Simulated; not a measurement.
# Cobalt, hcp under BLYP: ground state and equation of state, part 2 of 2

What does BLYP give for cobalt in the hcp structure? We relax it, solve it on a dense k-mesh, switch on spin-orbit coupling, then scale the cell to 7 volumes from 88 to 112 % of the relaxed one and try a fit of the equation of state. The k-meshes are 14×14×8 for the relaxation; 24×24×13 for the dense run; 14×14×8 for spin-orbit coupling; 24×24×13 for the volumes. The starting cell is the deposited one, from the Crystallography Open Database.

DFT, BLYP, plane waves (420 eV) with PAW, scalar-relativistic. Earlier steps stand in the parts before.

## 6. The cell scaled to 92 % of its volume

Contents of input.yaml:

```yaml
crystal:
  lattice:
    - [2.4277110829, 0.0, 0.0]
    - [-1.2138555414, 2.1024594709, 0.0]
    - [0.0, 0.0, 3.9054587019]
  atoms:
    - { symbol: Co, position: [0.3333333333, 0.6666666667, 0.25] }
    - { symbol: Co, position: [0.6666666667, 0.3333333333, 0.75] }
hamiltonian:
  xc: blyp
  pseudopotentials:
    kind: paw
    paw:
      Co: "pseudopotentials/Co.paw"
basis:
  ecutwfc: 420
  fft_grid_basis: typed
kpoints:
  mp_grid: { grid: [24, 24, 13], shift: [0, 0, 0] }
magnetization:
  spin_polarized: false
scf:
  occupations: { method: fermi_dirac, width: 0.1 }
output:
  stress: true
```

Standard output, shortened:

```text
Warning: RAYON_NUM_THREADS=4 ignored (pool sized by the plan → 4); use --threads N
[...]
Pseudopotentials: kind: paw
Pseudopotential: Co, paw, valence charge 17, recommended cutoff 420 eV (normal), <dir>
Functional definition: BLYP
[...]
Crystal: 2 atoms, lattice volume = 19.934 Å³
Basis set: ecut = 420 eV, 391 PW (Γ), exchange–correlation on 36×36×54 points (8 copies of the dense FFT grid, shifted against one another)
Bands: 21, of which v1, the nominal top of the filled ones, is band 17 counted from 1 (16 counted from 0)
Symmetry: 24 space group operations
Space group: P63/mmc (ITA 194), of the structure as read, at distance tolerance 2.7e-5 Å
k-points: 427 of 7488
[...]
SCF iter   1: F=—  HF=-10268.068870 eV  |F-HF|=—  |Δ(HF+E_count)|=         —  Δρ=3.62e-2  dr2=1.55e-1  ethr=1.77e-3  ⟨swp⟩=4.3  Hψ=33052  notcnv=0
[...]
SCF iter   7: F=-10268.043256 eV  HF=-10268.043256 eV  |F-HF|=8.55e-10  |Δ(HF+E_count)|=   5.80e-8  Δρ=2.63e-6  dr2=4.94e-10  ethr=2.71e-10  ⟨swp⟩=4.0  Hψ=31326  notcnv=0
[...]
SCF converged after 7 iterations
Free energy (F): -10268.043256 eV
[...]
E sigma→0 (E₀):  -10267.958676 eV
Entropy (-TS):   -0.169160 eV (-84.580 meV/atom)
Fermi energy:    21.121381 eV
[...]
--- Stress (GPa, compression-positive) ---
       21.948179       0.000000       0.000000
        0.000000      21.948179       0.000000
        0.000000       0.000000      22.617144
  P = ⅓ Tr σ = 22.1712 GPa (221.712 kbar)
```

Wall time 1.4 s (4 threads of an x86-64 CPU, shared host); peak memory 0.46 GiB.

## 7. The cell scaled to 96 % of its volume

input.yaml, as its differences from that of step 6:

```diff
@@ -2,5 +2,5 @@
   lattice:
-    - [2.4277110829, 0.0, 0.0]
-    - [-1.2138555414, 2.1024594709, 0.0]
-    - [0.0, 0.0, 3.9054587019]
+    - [2.4623973561, 0.0, 0.0]
+    - [-1.231198678, 2.1324986646, 0.0]
+    - [0.0, 0.0, 3.961258508]
   atoms:
```

Standard output, shortened:

```text
Warning: RAYON_NUM_THREADS=4 ignored (pool sized by the plan → 4); use --threads N
[...]
Pseudopotentials: kind: paw
Pseudopotential: Co, paw, valence charge 17, recommended cutoff 420 eV (normal), <dir>
Functional definition: BLYP
[...]
Crystal: 2 atoms, lattice volume = 20.801 Å³
Basis set: ecut = 420 eV, 391 PW (Γ), exchange–correlation on 36×36×54 points (8 copies of the dense FFT grid, shifted against one another)
Bands: 21, of which v1, the nominal top of the filled ones, is band 17 counted from 1 (16 counted from 0)
Symmetry: 24 space group operations
Space group: P63/mmc (ITA 194), of the structure as read, at distance tolerance 2.8e-5 Å
k-points: 427 of 7488
[...]
SCF iter   1: F=—  HF=-10268.155001 eV  |F-HF|=—  |Δ(HF+E_count)|=         —  Δρ=3.59e-2  dr2=1.62e-1  ethr=1.77e-3  ⟨swp⟩=4.4  Hψ=33060  notcnv=0
[...]
SCF iter   7: F=-10268.128380 eV  HF=-10268.128380 eV  |F-HF|=7.91e-10  |Δ(HF+E_count)|=   7.22e-8  Δρ=2.65e-6  dr2=4.90e-10  ethr=2.94e-10  ⟨swp⟩=4.2  Hψ=33782  notcnv=0
[...]
SCF converged after 7 iterations
Free energy (F): -10268.128380 eV
[...]
E sigma→0 (E₀):  -10268.039009 eV
Entropy (-TS):   -0.178743 eV (-89.371 meV/atom)
Fermi energy:    20.061919 eV
[...]
--- Stress (GPa, compression-positive) ---
        9.679940       0.000000       0.000000
        0.000000       9.679940       0.000000
        0.000000       0.000000      10.000524
  P = ⅓ Tr σ = 9.7868 GPa (97.868 kbar)
```

Wall time 1.2 s (4 threads of an x86-64 CPU, shared host); peak memory 0.46 GiB.

## 8. The cell scaled to 100 % of its volume

input.yaml, as its differences from that of step 7:

```diff
@@ -2,5 +2,5 @@
   lattice:
-    - [2.4623973561, 0.0, 0.0]
-    - [-1.231198678, 2.1324986646, 0.0]
-    - [0.0, 0.0, 3.961258508]
+    - [2.4961330189, 0.0, 0.0]
+    - [-1.2480665094, 2.1617146056, 0.0]
+    - [0.0, 0.0, 4.015529067]
   atoms:
```

Standard output, shortened:

```text
Warning: RAYON_NUM_THREADS=4 ignored (pool sized by the plan → 4); use --threads N
[...]
Pseudopotentials: kind: paw
Pseudopotential: Co, paw, valence charge 17, recommended cutoff 420 eV (normal), <dir>
Functional definition: BLYP
[...]
Crystal: 2 atoms, lattice volume = 21.668 Å³
Basis set: ecut = 420 eV, 403 PW (Γ), exchange–correlation on 36×36×54 points (8 copies of the dense FFT grid, shifted against one another)
Bands: 21, of which v1, the nominal top of the filled ones, is band 17 counted from 1 (16 counted from 0)
Symmetry: 24 space group operations
Space group: P63/mmc (ITA 194), of the structure as read, at distance tolerance 2.8e-5 Å
k-points: 427 of 7488
[...]
SCF iter   1: F=—  HF=-10268.180890 eV  |F-HF|=—  |Δ(HF+E_count)|=         —  Δρ=3.54e-2  dr2=1.67e-1  ethr=1.77e-3  ⟨swp⟩=4.5  Hψ=33060  notcnv=0
[...]
SCF iter   7: F=-10268.153748 eV  HF=-10268.153748 eV  |F-HF|=9.09e-10  |Δ(HF+E_count)|=   8.85e-8  Δρ=2.76e-6  dr2=6.03e-10  ethr=2.94e-10  ⟨swp⟩=4.2  Hψ=33818  notcnv=0
[...]
SCF converged after 7 iterations
Free energy (F): -10268.153748 eV
[...]
E sigma→0 (E₀):  -10268.059644 eV
Entropy (-TS):   -0.188207 eV (-94.103 meV/atom)
Fermi energy:    19.086692 eV
[...]
--- Stress (GPa, compression-positive) ---
       -0.034478       0.000000      -0.000000
       -0.000000      -0.034478      -0.000000
        0.000000      -0.000000      -0.000432
  P = ⅓ Tr σ = -0.0231 GPa (-0.231 kbar)
```

Run time: 1.2 s. Hardware: 4 threads of an x86-64 CPU, shared host; peak memory 0.47 GiB.

## 9. The cell scaled to 104 % of its volume

input.yaml, as its differences from that of step 8:

```diff
@@ -2,5 +2,5 @@
   lattice:
-    - [2.4961330189, 0.0, 0.0]
-    - [-1.2480665094, 2.1617146056, 0.0]
-    - [0.0, 0.0, 4.015529067]
+    - [2.5289806413, 0.0, 0.0]
+    - [-1.2644903206, 2.190161481, 0.0]
+    - [0.0, 0.0, 4.0683710356]
   atoms:
```

Standard output, shortened:

```text
Warning: RAYON_NUM_THREADS=4 ignored (pool sized by the plan → 4); use --threads N
[...]
Pseudopotentials: kind: paw
Pseudopotential: Co, paw, valence charge 17, recommended cutoff 420 eV (normal), <dir>
Functional definition: BLYP
[...]
Crystal: 2 atoms, lattice volume = 22.534 Å³
Basis set: ecut = 420 eV, 439 PW (Γ), exchange–correlation on 36×36×60 points (8 copies of the dense FFT grid, shifted against one another)
Bands: 21, of which v1, the nominal top of the filled ones, is band 17 counted from 1 (16 counted from 0)
Symmetry: 24 space group operations
Space group: P63/mmc (ITA 194), of the structure as read, at distance tolerance 2.8e-5 Å
k-points: 427 of 7488
[...]
SCF iter   1: F=—  HF=-10268.159058 eV  |F-HF|=—  |Δ(HF+E_count)|=         —  Δρ=3.47e-2  dr2=1.70e-1  ethr=1.77e-3  ⟨swp⟩=4.6  Hψ=33095  notcnv=0
[...]
SCF iter   7: F=-10268.131797 eV  HF=-10268.131797 eV  |F-HF|=9.99e-10  |Δ(HF+E_count)|=   1.06e-7  Δρ=2.32e-6  dr2=5.23e-10  ethr=2.94e-10  ⟨swp⟩=4.3  Hψ=34060  notcnv=0
[...]
SCF converged after 7 iterations
Free energy (F): -10268.131797 eV
[...]
E sigma→0 (E₀):  -10268.033029 eV
Entropy (-TS):   -0.197537 eV (-98.768 meV/atom)
Fermi energy:    18.186266 eV
[...]
--- Stress (GPa, compression-positive) ---
       -7.724370       0.000000      -0.000000
        0.000000      -7.724370       0.000000
       -0.000000       0.000000      -7.921060
  P = ⅓ Tr σ = -7.7899 GPa (-77.899 kbar)
```

Run time: 1.4 s. Hardware: 4 threads of an x86-64 CPU, shared host; peak memory 0.47 GiB.

## 10. The cell scaled to 108 % of its volume

input.yaml, as its differences from that of step 9:

```diff
@@ -2,5 +2,5 @@
   lattice:
-    - [2.5289806413, 0.0, 0.0]
-    - [-1.2644903206, 2.190161481, 0.0]
-    - [0.0, 0.0, 4.0683710356]
+    - [2.5609964532, 0.0, 0.0]
+    - [-1.2804982266, 2.2178879875, 0.0]
+    - [0.0, 0.0, 4.1198748707]
   atoms:
```

Standard output, shortened:

```text
Warning: RAYON_NUM_THREADS=4 ignored (pool sized by the plan → 4); use --threads N
[...]
Pseudopotentials: kind: paw
Pseudopotential: Co, paw, valence charge 17, recommended cutoff 420 eV (normal), <dir>
Functional definition: BLYP
[...]
Crystal: 2 atoms, lattice volume = 23.401 Å³
Basis set: ecut = 420 eV, 463 PW (Γ), exchange–correlation on 36×36×60 points (8 copies of the dense FFT grid, shifted against one another)
Bands: 21, of which v1, the nominal top of the filled ones, is band 17 counted from 1 (16 counted from 0)
Symmetry: 24 space group operations
Space group: P63/mmc (ITA 194), of the structure as read, at distance tolerance 2.9e-5 Å
k-points: 427 of 7488
[...]
SCF iter   1: F=—  HF=-10268.099532 eV  |F-HF|=—  |Δ(HF+E_count)|=         —  Δρ=3.40e-2  dr2=1.72e-1  ethr=1.77e-3  ⟨swp⟩=4.6  Hψ=33077  notcnv=0
[...]
SCF iter   7: F=-10268.072390 eV  HF=-10268.072390 eV  |F-HF|=7.60e-10  |Δ(HF+E_count)|=   1.07e-7  Δρ=1.96e-6  dr2=3.90e-10  ethr=2.94e-10  ⟨swp⟩=4.4  Hψ=34161  notcnv=0
[...]
SCF converged after 7 iterations
Free energy (F): -10268.072390 eV
[...]
E sigma→0 (E₀):  -10267.969026 eV
Entropy (-TS):   -0.206728 eV (-103.364 meV/atom)
Fermi energy:    17.352517 eV
[...]
--- Stress (GPa, compression-positive) ---
      -13.799440       0.000000      -0.000000
        0.000000     -13.799440      -0.000000
       -0.000000      -0.000000     -14.185066
  P = ⅓ Tr σ = -13.9280 GPa (-139.280 kbar)
```

Wall time 1.5 s (4 threads of an x86-64 CPU, shared host); peak memory 0.47 GiB.

## 11. The cell scaled to 112 % of its volume

input.yaml, as its differences from that of step 10:

```diff
@@ -2,5 +2,5 @@
   lattice:
-    - [2.5609964532, 0.0, 0.0]
-    - [-1.2804982266, 2.2178879875, 0.0]
-    - [0.0, 0.0, 4.1198748707]
+    - [2.5922311956, 0.0, 0.0]
+    - [-1.2961155978, 2.2449380679, 0.0]
+    - [0.0, 0.0, 4.1701221992]
   atoms:
```

Standard output, shortened:

```text
Warning: RAYON_NUM_THREADS=4 ignored (pool sized by the plan → 4); use --threads N
[...]
Pseudopotentials: kind: paw
Pseudopotential: Co, paw, valence charge 17, recommended cutoff 420 eV (normal), <dir>
Functional definition: BLYP
[...]
Crystal: 2 atoms, lattice volume = 24.268 Å³
Basis set: ecut = 420 eV, 463 PW (Γ), exchange–correlation on 36×36×60 points (8 copies of the dense FFT grid, shifted against one another)
Bands: 21, of which v1, the nominal top of the filled ones, is band 17 counted from 1 (16 counted from 0)
Symmetry: 24 space group operations
Space group: P63/mmc (ITA 194), of the structure as read, at distance tolerance 2.9e-5 Å
k-points: 427 of 7488
[...]
SCF iter   1: F=—  HF=-10268.010372 eV  |F-HF|=—  |Δ(HF+E_count)|=         —  Δρ=3.34e-2  dr2=1.74e-1  ethr=1.77e-3  ⟨swp⟩=4.6  Hψ=33046  notcnv=0
[...]
SCF iter   7: F=-10267.983437 eV  HF=-10267.983437 eV  |F-HF|=5.28e-10  |Δ(HF+E_count)|=   1.02e-7  Δρ=1.63e-6  dr2=2.10e-10  ethr=2.94e-10  ⟨swp⟩=4.6  Hψ=34407  notcnv=0
[...]
SCF converged after 7 iterations
Free energy (F): -10267.983437 eV
[...]
E sigma→0 (E₀):  -10267.875547 eV
Entropy (-TS):   -0.215779 eV (-107.890 meV/atom)
Fermi energy:    16.578458 eV
[...]
--- Stress (GPa, compression-positive) ---
      -18.580738       0.000000       0.000000
        0.000000     -18.580738      -0.000000
        0.000000      -0.000000     -19.120989
  P = ⅓ Tr σ = -18.7608 GPa (-187.608 kbar)
```

Wall time 1.4 s (4 threads of an x86-64 CPU, shared host); peak memory 0.48 GiB.

## 12. Energy and pressure against volume

The cell was scaled evenly, with its shape and the fractional positions fixed.

| V (Å³/atom) | E − E₀ (meV/atom) | P from the stress (GPa) | P from the fit (GPa) |
| --- | --- | --- | --- |
| 9.534 | 128.5 | 37.82 | 36.96 |
| 9.967 | 50.6 | 22.17 | 21.27 |
| 10.400 | 10.4 | 9.79 | 8.90 |
| 10.834 | 0.1 | -0.02 | -0.89 |
| 11.267 | 13.4 | -7.79 | -8.64 |
| 11.700 | 45.4 | -13.93 | -14.77 |
| 12.134 | 92.2 | -18.76 | -19.62 |

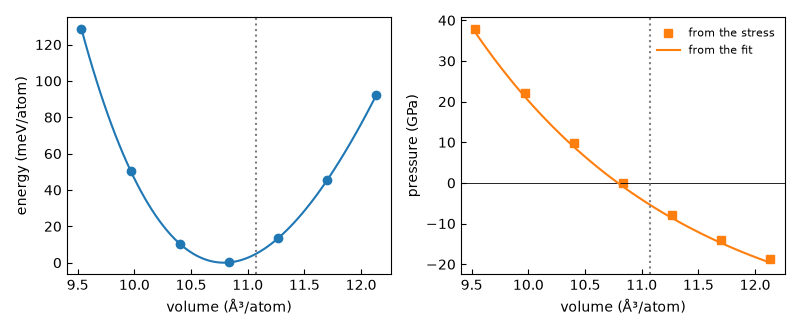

Energy and pressure against volume; the lines are the Birch-Murnaghan fit; the dotted line marks the deposited volume.

Fit (Birch-Murnaghan, third order): V₀ = 10.790 Å³/atom, B₀ = 221 GPa, B₀′ = 4.8, largest residual 0.02 meV/atom.

The fit is made to E(σ → 0), while the stress belongs to the free energy F; that is one source of the offset between the two pressures.

## 13. What came out

The summary covers parts 1 to 2.

| quantity | value |
| --- | --- |
| space group (spins left aside) | P6_3/mmc (No. 194) |
| conventional cell | a = 2.496 Å, c = 4.016 Å (c/a = 1.609) |
| volume | 10.834 Å³/atom |
| shortest distance | 2.471 Å |
| against the deposited volume | -2.2 % (11.074 Å³/atom) |
| gap on the mesh | none (levels filled in part) |
| relative to hcp, ferromagnetic | +230 meV/atom |
| V₀, B₀, B₀′ | 10.790 Å³/atom, 221 GPa, 4.8 |

In words: Against experiment, BLYP misses the volume by -2.2 %. Real cobalt is ferromagnetic, and a cell without moments comes out smaller. Part of the miss is zero-point motion and any thermal expansion in the deposited cell. The same structure in its ferromagnetic state, relaxed in a run of its own, lies 230 meV/atom lower. Levels at the Fermi energy are filled in part, as in a metal. The total energy of the spin-orbit run lies -0.26 eV/atom from the scalar one, but the two kinds of run don't share a zero of energy: only differences within one kind count. B₀ comes out at 221 GPa, too stiff, partly because the moments are missing; letting shape and positions relax at each volume could only lower it.
